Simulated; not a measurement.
# CaMg: 8 runs along one coordinate

System: CaMg (2 atoms in the cell).
Method: DFT PBEsol, scalar-relativistic, plane waves, PAW, no spin polarisation.

The 8 runs differ only in the geometry, by a strain of the cell at fixed fractional positions. Against run 4, the strain is εxx = η and εyy = η. The structure derives from a Materials Project entry.

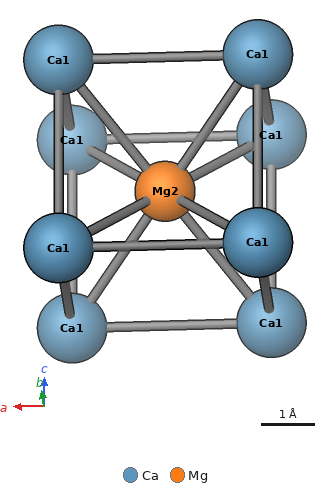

Figure 1. The structure of run 4 (ball-and-stick view of the cell of the calculation, seen at an oblique angle; atoms are numbered from 1 in the order of the input).

### Input of run 4
```yaml
crystal:
  lattice:
    - [3.8158662429, 0.0, 0.0]
    - [0.0, 3.8158662429, 0.0]
    - [0.0, 0.0, 3.9237699156]
  atoms:
    - { symbol: Ca, position: [0.0, 0.0, 0.0] }
    - { symbol: Mg, position: [0.5, 0.5, 0.5] }
basis:
  ecutwfc: 520.0
kpoints:
  mp_grid: { grid: [12, 12, 12] }
hamiltonian:
  xc: pbesol
scf:
  occupations: { method: gaussian, width: 0.15 }
output:
  forces: true
  stress: true
  eigenvalues: true
```

Command:
```bash
dft run input.yaml --threads 1 --pin off --max-ram 2048MiB --backend cpu --events-out ev --progress --plain --runs-dir out
```

Lattice vectors (Å) and fractional positions of run 4:
```
   3.815866    0.000000    0.000000
   0.000000    3.815866    0.000000
   0.000000    0.000000    3.923770
Ca  0.000000  0.000000  0.000000
Mg  0.500000  0.500000  0.500000
```

Run 7 differs from it as follows:
```diff
-    - [3.8158662429, 0.0, 0.0]
-    - [0.0, 3.8158662429, 0.0]
+    - [4.2474809336, 0.0, 0.0]
+    - [0.0, 4.2474809336, 0.0]
```

### Results, with one run withheld

```csv
run,strain parameter η (%),"free energy per atom, from the lowest run given (meV)",pressure (GPa)
1,−8.4833,154.32,9.38
2,−5.6555,78.92,6.26
3,−2.8278,29.25,3.73
4,0.0000,1.57,1.68
5,5.6555,0.00,−1.27
6,8.4833,21.00,−2.29
7,11.3111,?,?
8,14.1388,96.02,−3.64
```

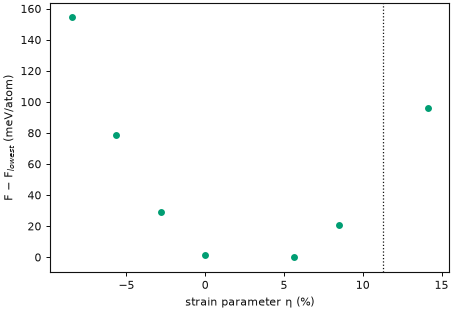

Figure 2. Free energy per atom of the runs given; the dotted line marks run 7.

Fit the runs given and predict run 7.

A cubic polynomial in the coordinate, fitted to the 7 runs given, misses them by at most 0.51 meV per atom. With x = η − 1.6159, it reads F = −6.1765 − 2.6822 x + 1.1088 x² − 0.019455 x³ (meV per atom). At run 7 it gives 54.31 meV per atom, and the run itself gives 53.66. The fit has its minimum at η = 2.8666 %. So low a polynomial doesn't follow these energies more closely.

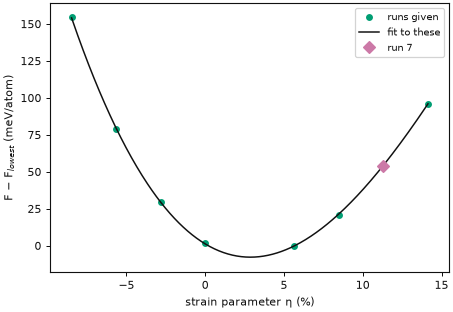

Figure 3. The fit and the withheld run.

### Output, shortened to warnings, some set-up lines, iterations and results (run 7)
```
Basis set: ecut = 520 eV, 1895 PW (Γ), exchange–correlation on 64×64×60 points (8 copies of the dense FFT grid, shifted against one another)
Symmetry: 16 space group operations
k-points: 196 of 1728
Initial density: superposition of atomic densities (neutral atoms: chi_scale 0, normalization atom), corrected by the library's trained network
[...]
SCF iter   1: F=—  HF=-3705.851684 eV  |F-HF|=—  |Δ(HF+E_count)|=         —  Δρ=1.72e-3  dr2=2.07e-3  ethr=1.77e-3  ⟨swp⟩=6.0  Hψ=17057  notcnv=0
SCF iter   2: F=—  HF=-3705.851083 eV  |F-HF|=—  |Δ(HF+E_count)|=   6.01e-4  Δρ=8.51e-4  dr2=5.05e-4  ethr=1.03e-5  ⟨swp⟩=2.5  Hψ=6225  notcnv=0
SCF iter   3: F=—  HF=-3705.850903 eV  |F-HF|=—  |Δ(HF+E_count)|=   1.80e-4  Δρ=2.43e-4  dr2=4.98e-5  ethr=2.52e-6  ⟨swp⟩=2.0  Hψ=4678  notcnv=0
SCF iter   4: F=—  HF=-3705.850838 eV  |F-HF|=—  |Δ(HF+E_count)|=   6.44e-5  Δρ=1.05e-4  dr2=1.69e-5  ethr=2.49e-7  ⟨swp⟩=2.0  Hψ=3519  notcnv=0
SCF iter   5: F=—  HF=-3705.850834 eV  |F-HF|=—  |Δ(HF+E_count)|=   4.18e-6  Δρ=3.27e-5  dr2=6.97e-7  ethr=8.44e-8  ⟨swp⟩=2.0  Hψ=3133  notcnv=0
SCF iter   6: F=-3705.850834 eV  HF=-3705.850834 eV  |F-HF|=2.19e-8  |Δ(HF+E_count)|=   3.35e-7  Δρ=5.31e-6  dr2=3.18e-8  ethr=5.00e-10  ⟨swp⟩=6.2  Hψ=14297  notcnv=0
SCF 1 converged in 6 iterations: F = -3705.850834 eV  dr2 = 3.18e-8
SCF converged after 6 iterations
Free energy (F): -3705.850834 eV
Harris-Foulkes:  -3705.850834 eV  (|F-HF|=2.19e-8)
Internal energy: -3705.830705 eV  (E = F + TS)
E sigma→0 (E₀):  -3705.840769 eV
Entropy (-TS):   -0.020129 eV (-10.064 meV/atom)
Fermi energy:    4.364369 eV
--- Per-component energies (eV) ---
  E_band       = -547.214126
  E_kinetic    = 348.624172
  E_local      = -2577.741644  (includes V_loc(G=0)·N_el)
  E_nonlocal   = 161.112522
  E_hartree    = 908.356840
  E_xc         = -161.370356
  E_vxc        = -203.335658  (∫ρ·V_xc dr)
  E_paw        = -1118.406559  (= ΣΔE_a)
  E_vpaw       = -92.588438  (= ΣTr[D̂ρ^β])
  E_aug_tail   = -0.000005  (compensation charges beyond the density's cutoff)
  E_ewald      = -1266.583332
  E_core_change = 0.177657  (= ΣΔE_core)
  E_smearing   = -0.020129  (= −TS)
  E_closure    = 0.000000  (closes the sum)
  Σ components = -3705.850834   (vs F -3705.850834, Δ=0.00e0)
--- Forces (eV/Å), atoms counted from 1 ---
  atom   1  Ca    -0.00000000     0.00000000     0.00000000
  atom   2  Mg     0.00000000    -0.00000000    -0.00000000
  max |Σ_I F_I| component: 4.73e-29 eV/Å
--- Stress (GPa, compression-positive) ---
       -3.370111       0.000000      -0.000000
        0.000000      -3.370111       0.000000
       -0.000000       0.000000      -2.455110
  P = ⅓ Tr σ = -3.0651 GPa (-30.651 kbar)
```

Cost: 8 timed runs behind this (PBEsol single point; inputs of 2 atoms) took 2.6 to 4.2 s of wall time each (median 3.7 s), on one thread of AMD EPYC 9R45 (Zen 5). The hosts were shared, and the program was a development build.
